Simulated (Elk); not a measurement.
## Single-point calculation of Ti

System: Ti (Fm-3m, 1 atom in the cell).
Method: DFT, LDA (Perdew-Wang), all-electron APW+lo, Dirac cores, scalar-relativistic bands; ground state, no spin polarisation (Elk 11.2.3 (patched build)).

The structure derives from an entry of the Crystallography Open Database.

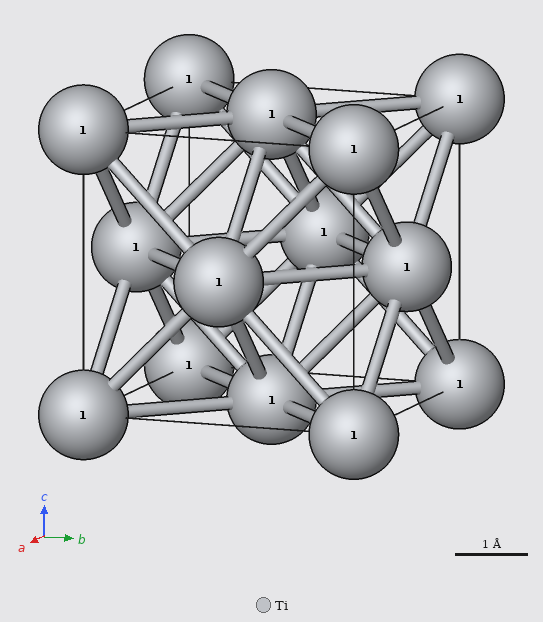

Fig. 1: The structure as given in the input (ball-and-stick view of the cell 4 times as large as that of the calculation, set on its symmetry axes, seen slightly off an axis; atoms are numbered from 1 in the order of the input). Near neighbours in the crystal (not all of them lie inside the picture): Ti has 12 Ti at 2.87 Å.

Input file (elk.in)
```
tasks
  0

xctype
  3

rgkmax
  7.5

gmaxvr
  14.0

lmaxapw
  9

lmaxo
  7

lmaxi
  2

nrmtscf
  1.5

lradstp
  4

nempty
  5

epspot
  1e-06

epsengy
  0.0001

maxscl
  150

swidth
  0.001

sppath
  './'

avec
  0.00000000000 3.83614403299 3.83614403299
  3.83614403299 0.00000000000 3.83614403299
  3.83614403299 3.83614403299 0.00000000000

atoms
  1
  'Ti.in'
  1
  0.000000000000 0.000000000000 0.000000000000   0.000 0.000 0.000

ngridk
  12 12 12
```

Launched with:
```bash
OMP_NUM_THREADS=1 elk
```

Standard output
```
┌─────────────────────────────────┐
│ Elk code version 11.2.3 started │
└─────────────────────────────────┘

┌──────────────────┐
│ Current task : 0 │
└──────────────────┘

┌──────────────────┐
│ Elk code stopped │
└──────────────────┘
```

INFO.OUT (set-up, first and last loops)
```
┌─────────────────────────┐
│ Elk code version 11.2.3 │
└─────────────────────────┘

All units are atomic (Hartree, Bohr, etc.)

┌─────────────────────────────────────────────────┐
│ Ground-state run starting from atomic densities │
└─────────────────────────────────────────────────┘

Lattice vectors :
   0.000000000       3.836144033       3.836144033
   3.836144033       0.000000000       3.836144033
   3.836144033       3.836144033       0.000000000

Reciprocal lattice vectors :
 -0.8189454375      0.8189454375      0.8189454375
  0.8189454375     -0.8189454375      0.8189454375
  0.8189454375      0.8189454375     -0.8189454375

Unit cell volume      :    112.9053992
Brillouin zone volume :    2.196973885

Muffin-tin inner radius fraction :   0.1000000000E-01

Nuclei treated as point charges

Species : 1 (Ti)
 parameters loaded from : Ti.in
 name : titanium
 nuclear charge    :   -22.00000000
 electronic charge :    22.00000000
 atomic mass :    87256.20317
 muffin-tin radius :    2.400000000
 number of radial points in muffin-tin :    749
 inner part over the whole radius :   0.9996288053E-02
 number on inner part of muffin-tin    :    533
 approximate nuclear radius :   0.6805665174E-04
 number of mesh points to nuclear radius :    258
 atomic positions (lattice), magnetic fields (Cartesian) :
  1 :   0.00000000  0.00000000  0.00000000    0.00000000  0.00000000  0.00000000

Total number of atoms per unit cell :    1
Total muffin-tin volume :    57.90583579
 ratio of muffin-tin to unit cell volume :   0.5128703872

Spin treatment :
 spin-unpolarised

Number of Bravais lattice symmetries :   48
Number of crystal symmetries         :   48
Crystal has inversion symmetry
Real symmetric eigensolver will be used

k-point grid :     12    12    12
k-point offset :    0.000000000       0.000000000       0.000000000
k-point set is reduced with full crystal symmetry group
Total number of k-points :       72

Muffin-tin radius times maximum |G+k| :    7.500000000
 using average radius
Maximum |G+k| for APW functions       :    3.125000000
Maximum (1/2)|G+k|²                   :    4.882812500
Maximum |G| for potential and density :    14.00000000
Constant for pseudocharge density :    8
 order of it for each species :   15
 order of it for pair densities of each species (exact exchange by exxq0 0: 16) :   11
Radial integration step length :    4

G-vector grid sizes :     25    25    25
Number of G-vectors :     5209

Maximum angular momentum used for
 APW functions            :    9
 outer part of muffin-tin :    7
 inner part of muffin-tin :    2

Total nuclear charge    :   -22.00000000
Total core charge       :    10.00000000
Total valence charge    :    12.00000000
Total excess charge     :    0.000000000
Total electronic charge :    22.00000000

Effective Wigner radius, rₛ :    1.070042778

Number of empty states         :      5
Total number of valence states :     12
Total number of core states    :     10

Third-order local-orbitals added for an l without core states : T
Total number of local-orbitals :     18

Exchange-correlation functional :      3     0     0
 Perdew-Wang/Ceperley-Alder, Phys. Rev. B 45, 13244 (1992)
 gradient requirement :    0
 local density approximation (LDA)

Smearing type :    3
 Fermi-Dirac
Smearing width :   0.1000000000E-02
Effective electronic temperature (K) :    315.7750248

Mixing type :    3
 Broyden mixing, J. Phys. A: Math. Gen. 17, L317 (1984)

Kohn-Sham potential initialised from atomic data

┌──────────────────────────────┐
│ Self-consistent loop started │
└──────────────────────────────┘

┌─────────────────┐
│ Loop number : 1 │
└─────────────────┘

Energies :
 Fermi                       :     0.22258295495437
 sum of occupied eigenvalues :     -497.73408318099
 electron kinetic            :      858.12927403397
 core electron kinetic       :      790.34203209382
 Coulomb                     :     -1670.0552649600
 Coulomb potential           :     -1303.6537201257
 nuclear-nuclear             :     -144.61613178305
 electron-nuclear            :     -1752.0792250889
 Hartree                     :      226.64009191197
 Madelung                    :     -1018.2284048972
 xc potential                :     -52.209637089248
 exchange                    :     -38.420521628075
 correlation                 :     -1.7996900215695
 electron entropic           :    -0.18032833117672E-03
 total energy                :     -852.14638290405

Charges :
 core                        :    10.00000000
 valence                     :    12.00000000
 interstitial                :    1.680191125
 muffin-tins (core leakage)
  species : 1 (Ti)
   atom 1                    :    20.31980888     ( -0.7573155454E-06)
 total in muffin-tins        :    20.31980888
 total calculated charge     :    21.99989722
 total charge                :    22.00000000
 error                       :   0.1027808715E-03

[... loops left out ...]

┌──────────────────┐
│ Loop number : 13 │
└──────────────────┘

Energies :
 Fermi                       :     0.29176592498870
 sum of occupied eigenvalues :     -496.86366005640
 electron kinetic            :      859.59767147859
 core electron kinetic       :      790.38828387244
 Coulomb                     :     -1671.2576362601
 Coulomb potential           :     -1303.0845964661
 nuclear-nuclear             :     -144.61613178305
 electron-nuclear            :     -1755.0993788350
 Hartree                     :      228.45787435797
 Madelung                    :     -1019.7153380271
 xc potential                :     -53.376735068905
 exchange                    :     -38.539808497146
 correlation                 :     -1.8039423308280
 electron entropic           :    -0.22039130052558E-03
 total energy                :     -852.00393600078

Charges :
 core                        :    10.00000000
 valence                     :    12.00000000
 interstitial                :    1.571233081
 muffin-tins (core leakage)
  species : 1 (Ti)
   atom 1                    :    20.42876692     ( -0.7573377889E-06)
 total in muffin-tins        :    20.42876692
 total calculated charge     :    21.99989892
 total charge                :    22.00000000
 error                       :   0.1010848965E-03

┌──────────────────────────────┐
│ Self-consistent loop stopped │
└──────────────────────────────┘

Wrote STATE.OUT
```

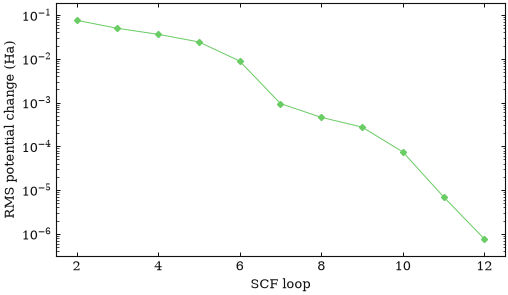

Fig. 2: Convergence of the self-consistent field: RMS potential change against the SCF loop. The residual falls at every step.

Results in brief

- outcome: converged
- space group (tolerance 0.01 Å): Fm-3m (225)
- total energy: −852.003936 hartree
- Fermi energy: 0.291766 hartree
- hardware: 1 thread of Arm Neoverse V2, 24 GiB of memory available, shared host
- wall time: 4 s
- peak memory: 0.04 GiB
